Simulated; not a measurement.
# GdNi: Hubbard U from linear response

Linear response gives U from how a shell's filling answers a small shift of its potential. The runs below do this for GdNi.

Program: an electronic-structure code. Level of theory: functionals named at each step; plane waves, U on orthogonalised atomic orbitals unless named otherwise, collinear spin, no spin–orbit coupling. Results are calculated unless marked as measured.

## 1. Starting point

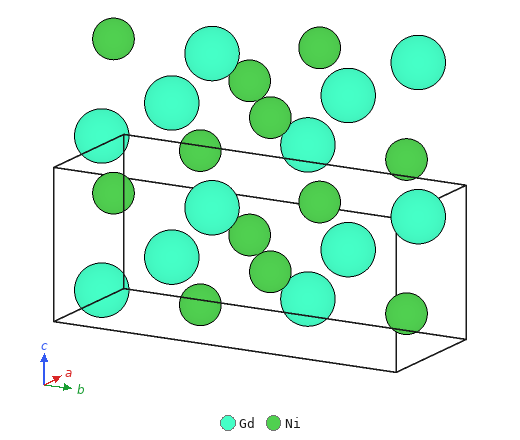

The cell as given, from a free direction (gadolinium teal, nickel green). 1×1×2 cells are drawn. This picture shows the conventional cell, with its axes. Some periodic images of atoms are drawn too.

## 2. The magnetic state

The response depends on the magnetic state, so a state is chosen first, with a typed U.

3 starts were run under PBE with U = 6.12 eV on Gd f, ortho-atomic projectors; the lowest per atom is taken, and its run is shown. Energies are taken at zero occupation width.

File input.yaml:

```yaml
crystal:
  lattice:
    - [1.889, -5.1825, 0.0]
    - [1.889, 5.1825, 0.0]
    - [0.0, 0.0, 4.221]
  atoms:
    - { symbol: Gd, position: [0.86, 0.14, 0.25], spin: 7.0 }
    - { symbol: Gd, position: [0.14, 0.86, 0.75], spin: 7.0 }
    - { symbol: Ni, position: [0.572, 0.428, 0.25], spin: 1.0 }
    - { symbol: Ni, position: [0.428, 0.572, 0.75], spin: 1.0 }
magnetization:
  spin_polarized: true
kpoints:
  mp_grid: { grid: [11, 11, 9] }
hamiltonian:
  xc: pbe
  hubbard:
    sites: [{ species: Gd, l: f, u_eff: 6.12 }]
    projectors: ortho-atomic
scf:
  occupations: { method: fermi_dirac, width: 0.1 }
output:
  eigenvalues: true
```

The run is started by

```sh
> dft run input.yaml --threads 4 --pin off --max-ram 8192MiB --backend cpu --events-out ev --progress --plain --runs-dir out
```

Numbers of over 12 decimals in the logs are rounded to 6 here.

Output:

```text
Engine: dft, aarch64-unknown-linux-gnu
Pseudopotentials: kind: paw
Pseudopotential: Gd, paw, valence charge 18, recommended cutoff 420 eV (normal), Gd.paw
Pseudopotential: Ni, paw, valence charge 18, recommended cutoff 420 eV (normal), Ni.paw
Functional definition: PBE
  parameter kappa = 0.804
  parameter beta = 0.066725
  exchange = pbe_x(kappa = kappa, mu = beta*pi^2/3)
  correlation = pbe_c(beta = beta)
Crystal: 4 atoms, lattice volume = 82.645 Å³
Basis set: ecut = 420 eV, 1637 PW (Γ)
Bands: 53, of which v1, the nominal top of the filled ones, is band 36 counted from 1 (35 counted from 0)
Symmetry: 8 space group operations
Space group: Cmcm (ITA 63), of the structure as read, at distance tolerance 4.4e-5 Å
Magnetic group: BNS 63.457 (UNI 555), of the structure as read, at distance tolerance 4.4e-5 Å
k-points: 180 of 1089
Non-local potential: Gd, projectors of the file, l = 0: 3, l = 1: 2, l = 2: 2, l = 3: 3
Non-local potential: Ni, projectors of the file, l = 0: 3, l = 1: 2, l = 2: 3, l = 3: 1
PAW form: soft (Blöchl's): semilocal exchange-correlation on the pseudo side does not see the compensation charge
PAW one-centre angular grid: Gd, 590 points (default); XC on 64 Gauss nodes
PAW one-centre angular grid: Ni, 590 points (default); XC on 64 Gauss nodes
Initial density: superposition of atomic densities (chi_scale 0.1, normalization cell)
Starting moments: Σ|m| = 2 μB on 2 of 4 sites
Initial wavefunctions: pseudopotential atomic-orbital guess
Functional: x = pbe(κ = 0.804, μ = 0.219515), c = pbe(β = 0.066725)
[...]
Magnetization: 14.6809 μB (43.3404 up, 28.6596 down)
Absolute magnetization: 15.2424 μB (∫|ρ↑−ρ↓|, with the PAW one-centre terms)
Spin contamination: 0.0904 ħ² per cell (⟨S²⟩ above its minimum at these occupations)
Per-site moments (μB) at R_I (Å): [(7.129692, 1.195311), (7.129692, 1.195311), (-0.124917, 1.066290), (-0.124917, 1.066290)]
Free energy (F): -30345.190795 eV
Harris-Foulkes:  -30345.190795 eV  (|F-HF|=1.08e-8)
Internal energy: -30345.090534 eV  (E = F + TS)
E sigma→0 (E₀):  -30345.140664 eV
Entropy (-TS):   -0.100261 eV (-25.065 meV/atom)
Fermi energy:    14.649832 eV
--- Per-component energies (eV) ---
  E_band       = -709.294586
  E_kinetic    = 1381.134259
  E_local      = -12508.886131  (includes V_loc(G=0)·N_el)
  E_nonlocal   = 1844.992944
  E_hartree    = 5304.643669
  E_xc         = -638.589674
  E_vxc        = -727.535668  (∫ρ·V_xc dr)
  E_hubbard    = 0.182410  (on-site DFT+U / exact-exchange correction)
  E_vhub       = -42.577589  (the Hubbard potential's part of the band-sum identity)
  E_paw        = -16160.314367  (= ΣΔE_a)
  E_vpaw       = -1265.698334  (= ΣTr[D̂ρ^β])
  E_aug_tail   = 0.001011  (compensation charges beyond the density's cutoff)
  E_ewald      = -9568.254655
  E_smearing   = -0.100261  (= −TS)
  E_closure    = -0.000000  (closes the sum)
  Σ components = -30345.190795   (vs F -30345.190795, Δ=0.00e0)
--- Band table (eV; the first three rows and the last of 360) ---
  k-point 0 ↑: bands = [... 32 lower, 11.7608, 12.0949, 12.1941, 12.4799, 12.9448, 13.2663, 13.3696, 13.3978, ... 13 higher]
  k-point 1 ↑: bands = [... 32 lower, 11.7147, 12.1538, 12.3645, 12.5057, 12.8874, 13.2170, 13.3725, 13.3781, ... 13 higher]
  k-point 2 ↑: bands = [... 32 lower, 11.7013, 12.3031, 12.5836, 12.7022, 12.8186, 12.8746, 13.3286, 13.5557, ... 13 higher]
  k-point 179 ↓: bands = [... 32 lower, 17.1188, 17.1622, 17.8503, 17.9049, 17.9482, 17.9600, 18.0055, 18.0122, ... 13 higher]
Occupation matrices written to <dir>
[key lines of the parts left out:]
SCF converged after 20 iterations (11 of them in the search for the orbital order of the open f shells)
```

Wall time 88 s (4 threads of Arm Neoverse V1, shared host); peak memory 1.5 GiB.

In the SCF lines HF is the Harris–Foulkes energy and dr2 the Hartree energy of the density residual, in eV; the loop may stop once dr2 is under the threshold and the program's other checks hold. Hψ counts applications of the Hamiltonian.

```tsv
start	atoms	final state	energy (meV an atom)
parallel ++++	4	ferromagnetic	0.0
compensated +−−+	4	antiferromagnetic	9.4
compensated +−+−	4	antiferromagnetic	9.4
```

Spin moment in the sphere by atom:

```tsv
atom	spin moment in the sphere (μB)
Gd1	7.13
Gd2	7.13
Ni3	-0.12
Ni4	-0.12
```

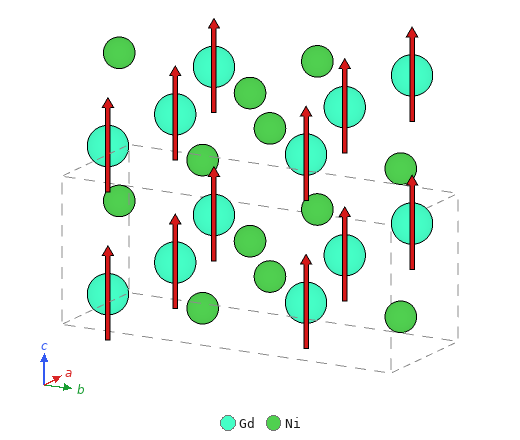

Spin moment in the sphere as arrows, the longest 7.13 μB. Up and down stand for the sign. Arrows give size and sign along the axis of quantisation, drawn up and down the page. 1×1×2 conventional cells are drawn. Some periodic images of atoms are drawn too.

Spin density of the compensated +−−+ start:

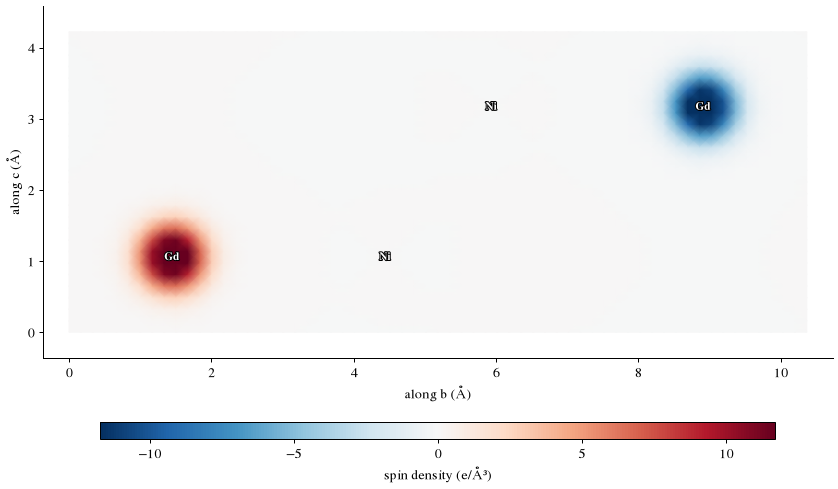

Spin density in the bc plane of the conventional cell at fractional x = 0.000, with atoms of Gd and Ni within 0.2 Å of it.

## 3. PBE

A run without U, to see what the plain functional makes of this start.

input.yaml, the sections that differ from step 2:

```yaml
crystal:
  lattice:
    - [1.889, -5.1825, 0.0]
    - [1.889, 5.1825, 0.0]
    - [0.0, 0.0, 4.221]
  atoms:
    - { symbol: Gd, position: [0.86, 0.14, 0.25], spin: 7.8 }
    - { symbol: Gd, position: [0.14, 0.86, 0.75], spin: 7.8 }
    - { symbol: Ni, position: [0.572, 0.428, 0.25] }
    - { symbol: Ni, position: [0.428, 0.572, 0.75] }
kpoints:
  mp_grid: { grid: [12, 12, 10] }
hamiltonian:
  xc: pbe
# magnetization, scf, output: as in step 2
```

Output:

```text
Warning: where an SCF of this run starts from atoms to list the orders of its open shells, Gd (sites 0, 1, from 0) starts with 6.64 μB on its 4f shell and 0.64 μB on its 5d shell, in the place of the 7.80 μB that the deck gives it: its open shells can hold no more by Hund's first rule. To start from spheres of the given moment, type scf.initial_density.shell_occupations: []
[...]
Crystal: 4 atoms, lattice volume = 82.645 Å³
Basis set: ecut = 420 eV, 1637 PW (Γ)
Bands: 53, of which v1, the nominal top of the filled ones, is band 36 counted from 1 (35 counted from 0)
Symmetry: 8 space group operations
[...]
k-points: 258 of 1440
[...]
Starting moments: Σ|m| = 15.6 μB on 2 of 4 sites
[...]
SCF iter   1: F=—  HF=-30342.006766 eV  |F-HF|=—  |Δ(HF+E_count)|=         —  Δρ=3.59e-2 (↑1.58e-2 ↓3.59e-2)  dr2=2.82e0  dr2_m=2.45e-1  M=14.284 μB ∫|m|=14.307 μB  β_m=0.30  ethr=3.10e-3  ⟨swp⟩=5.9  Hψ=91011  notcnv=0  defer=71
[...]
SCF iter  15: F=-30345.581063 eV  HF=-30345.581063 eV  |F-HF|=1.91e-9  |Δ(HF+E_count)|=   2.92e-9  Δρ=6.17e-7 (↑6.15e-7 ↓6.17e-7)  dr2=7.42e-10  dr2_m=7.93e-11  M=14.417 μB ∫|m|=14.586 μB  ethr=7.30e-11  ⟨swp⟩=9.9  Hψ=82611  notcnv=0
SCF 1 converged in 15 iterations: F = -30345.581063 eV  dr2 = 7.42e-10
[...]
SCF converged after 15 iterations
Magnetization: 14.4170 μB (43.2085 up, 28.7915 down)
Absolute magnetization: 14.5860 μB (∫|ρ↑−ρ↓|, with the PAW one-centre terms)
[...]
Per-site moments (μB) at R_I (Å): [(6.990203, 1.195311), (6.990203, 1.195311), (-0.032818, 1.066290), (-0.032818, 1.066290)]
Free energy (F): -30345.581063 eV
[...]
Internal energy: -30345.471201 eV  (E = F + TS)
E sigma→0 (E₀):  -30345.526132 eV
Entropy (-TS):   -0.109862 eV (-27.465 meV/atom)
Fermi energy:    14.592819 eV
[...]
--- Band table (eV; the first three rows and the last of 516) ---
  k-point 0 ↑: bands = [... 32 lower, 11.7549, 12.0544, 12.1230, 12.4355, 12.8812, 13.1802, 13.2834, 13.2942, ... 13 higher]
  k-point 1 ↑: bands = [... 32 lower, 11.6988, 12.1001, 12.2792, 12.4548, 12.8282, 13.1668, 13.2699, 13.2790, ... 13 higher]
  k-point 2 ↑: bands = [... 32 lower, 11.6731, 12.2208, 12.5137, 12.5794, 12.7573, 12.8878, 13.2398, 13.4314, ... 13 higher]
  k-point 257 ↓: bands = [... 32 lower, 15.4096, 15.4096, 15.4862, 15.4862, 15.4880, 15.4880, 15.5606, 15.5606, ... 13 higher]
```

Run time: 62 s. Hardware: 4 threads; peak memory 1.6 GiB; 3.9 min of CPU time.

Numbers from this step:

- magnetization: 14.42 μB
- final state: ferromagnetic
- largest moment: 6.99 μB

## 4. PBE, one cell

The cheapest recipe shifts the site in the one cell.

input.yaml: that of step 3 with these lines changed.

```diff
@@ -13,5 +13,10 @@
 kpoints:
-  mp_grid: { grid: [12, 12, 10] }
+  mp_grid: { grid: [8, 8, 7] }
 hamiltonian:
   xc: pbe
+  hubbard:
+    sites:
+      - { species: Gd, l: f, u_eff: linear-response }
+      - { species: Ni, l: d, u_eff: linear-response }
+    projectors: ortho-atomic
 scf:
```

Output:

```text
[...]
davidson cushion auto → off  (block headroom 9 ≥ Hubbard manifold empty extent 9; pin scf.eigensolver.cushion to override)
LR-U cycle 1: input U_eff = [0.000, 0.000, 0.000, 0.000] eV
Crystal: 4 atoms, lattice volume = 82.645 Å³
Basis set: ecut = 420 eV, 1637 PW (Γ)
Bands: 53, of which v1, the nominal top of the filled ones, is band 36 counted from 1 (35 counted from 0)
Symmetry: 8 space group operations
[...]
k-points: 84 of 448
[...]
Starting moments: Σ|m| = 15.6 μB on 2 of 4 sites
[...]
SCF iter   7: F=—  HF=-30345.232473 eV  |F-HF|=—  |Δ(HF+E_count)|=   1.21e-1  Δρ=1.11e-2 (↑9.67e-3 ↓1.11e-2)  dr2=1.78e-1  dr2_m=4.05e-2  M=14.454 μB ∫|m|=14.631 μB  β_m=1.00  ethr=1.93e-4  ⟨swp⟩=4.2  Hψ=38502  notcnv=0  defer=33
eigensolver tolerance schedule calibrated: the retry pair's looser diagonalisation under-reported the residual by θ = 0.22 (0.20/decade); ethr = c·dr2/N_el runs at the constant in force after the calibration composes with the one it found (an armed cap, an earlier calibration), c = 2.6e-2
SCF iter   8: F=—  HF=-30345.368627 eV  |F-HF|=—  |Δ(HF+E_count)|=   1.36e-1  Δρ=3.31e-3 (↑3.17e-3 ↓3.31e-3)  dr2=1.71e-2  dr2_m=1.87e-3  M=14.392 μB ∫|m|=14.552 μB  β_m=0.30  ethr=6.34e-5  ⟨swp⟩=3.8  Hψ=20764  notcnv=0  defer=18
[...]
SCF iter  12: F=—  HF=-30345.571409 eV  |F-HF|=—  |Δ(HF+E_count)|=   1.30e-2  Δρ=6.73e-4 (↑6.73e-4 ↓4.77e-4)  dr2=1.08e-3  dr2_m=2.14e-5  M=14.427 μB ∫|m|=14.603 μB  β_m=0.30  ethr=6.07e-6  ⟨swp⟩=3.1  Hψ=18056  notcnv=0  defer=6
[...]
spin-set hold released at iteration 12 (site moments contracting): the magnetisation degrees of freedom join the quasi-Newton model from the next iteration; the mixer history was flushed
SCF iter  13: F=—  HF=-30345.577973 eV  |F-HF|=—  |Δ(HF+E_count)|=   6.56e-3  Δρ=6.26e-4 (↑6.26e-4 ↓4.11e-4)  dr2=5.47e-4  dr2_m=2.84e-5  M=14.425 μB ∫|m|=14.602 μB  β_m=0.65  ethr=3.84e-7  ⟨swp⟩=4.3  Hψ=22926  notcnv=0  defer=2
[...]
SCF iter  26: F=-30345.584478 eV  HF=-30345.584478 eV  |F-HF|=7.28e-12  |Δ(HF+E_count)|=  7.28e-12  Δρ=1.08e-8 (↑6.43e-9 ↓1.08e-8)  dr2=1.31e-13  dr2_m=3.25e-14  M=14.424 μB ∫|m|=14.601 μB  ethr=1.94e-12 (applied; sched 1.00e-12)  ⟨swp⟩=2.0  Hψ=15799  notcnv=0
SCF 1 converged in 26 iterations: F = -30345.584478 eV  dr2 = 1.31e-13
[...]
Symmetry: 4 space group operations
k-points: 84 of 448 (time reversal used)
[...]
SCF 2 converged in 16 iterations: F = -30345.495454 eV  dr2 = 4.54e-13
[...]
SCF 3 converged in 16 iterations: F = -30345.673519 eV  dr2 = 1.22e-12
[...]
eigensolver tolerance schedule: the retry pair's looser diagonalisation over-reported the residual by 0.80 of it (diagonalisation noise at 0.82 of the residual, at the tolerance the schedule requests for it); recorded, not acted on — ethr = c·dr2/N_el stays at c = 1.0e-1
[...]
SCF 4 converged in 15 iterations: F = -30345.473031 eV  dr2 = 1.65e-12
LR-U cycle 1: largest |computed − input| of the U and V asked for = 8.0644 eV
LR-U result after 1 cycle(s), on one cell, whose images are shifted too, at d_alpha = 0.0125 eV:
  orbit [0, 1]: n₀ = 7.1226, χ₀ = -0.1649 eV⁻¹, χ = -0.1002 eV⁻¹, U = 3.855 eV (written back: yes)
[...]
Signs of the perturbation — the screened responses to the two lie 0.49 % off their mean on orbit [0, 1]; on orbit [2, 3], the minus sign is not solved: the plus sign's trace and free energy read its response alike
[...]
spin-set hold released at iteration 12 (settled: charge residual and site-moment steps within their bounds): the magnetisation degrees of freedom join the quasi-Newton model from the next iteration; the mixer history was flushed
[...]
SCF 5 converged in 20 iterations: F = -30338.504933 eV  dr2 = 1.21e-8
[...]
SCF converged after 20 iterations
Magnetization: 14.7755 μB (43.3877 up, 28.6123 down)
Absolute magnetization: 15.0719 μB (∫|ρ↑−ρ↓|, with the PAW one-centre terms)
[...]
Per-site moments (μB) at R_I (Å): [(7.121769, 1.195311), (7.121769, 1.195311), (-0.060260, 1.066290), (-0.060260, 1.066290)]
Free energy (F): -30338.504933 eV
[...]
Internal energy: -30338.412537 eV  (E = F + TS)
E sigma→0 (E₀):  -30338.458735 eV
Entropy (-TS):   -0.092397 eV (-23.099 meV/atom)
Fermi energy:    14.441501 eV
[...]
--- Band table (eV; the first three rows and the last of 168) ---
  k-point 0 ↑: bands = [... 32 lower, 10.9657, 11.0087, 11.0611, 11.2199, 11.5402, 11.9149, 11.9575, 12.0106, ... 13 higher]
  k-point 1 ↑: bands = [... 32 lower, 10.9286, 11.0455, 11.1054, 11.4538, 11.4572, 11.8914, 11.9356, 12.0560, ... 13 higher]
  k-point 2 ↑: bands = [... 32 lower, 11.0087, 11.2222, 11.2374, 11.3666, 11.5458, 11.6753, 11.9047, 12.2215, ... 13 higher]
  k-point 83 ↓: bands = [... 32 lower, 16.3690, 16.4173, 16.4402, 16.4457, 16.4799, 16.4950, 16.4971, 16.5045, ... 13 higher]
Occupation matrices written to <dir>
```

Elapsed: 3 min, on 4 threads; peak memory 1.3 GiB.

The response of each shell:

```tsv
site	electrons	χ₀ (1/eV)	χ (1/eV)	U (eV)
Gd1 and 1 alike	7.123	-0.1649	-0.1002	3.85
Ni3 and 1 alike	8.916	-0.5777	-0.1019	8.06
```

For Gd1 the on-site elements alone give 1/χ₀ − 1/χ = 3.92 eV, the inverses of the full matrices 3.66 eV, and the program reports 3.85 eV, after an interpolation towards a dense mesh that it makes on unshifted meshes and on single cells of several shells. The state, moments and gap printed next belong to the closing SCF at this U.

Numbers from this step:

- magnetization: 14.78 μB
- final state: ferromagnetic
- largest moment: 7.122 μB

U on Gd is 3.85 eV. All images of the site are shifted together here, so the value is not converged.

(Continued in part 2 of 2.)

[Logs and program files are shortened in this print: banners, set-up blocks, solver, clock and traceback lines can be left out without a mark of their own.]

[Logs are printed without paths, hosts, clocks, repeated set-up lines and the standing remarks that a program may print on its own settings, such as how far it seeks lower states.]

[Hosts, paths, dates, database ids (printed as entryN), source tags and the programs' standing remarks are cut or masked in the printed files.]

[Where a cell is said to come from a database of computed structures, the database is the Materials Project.]
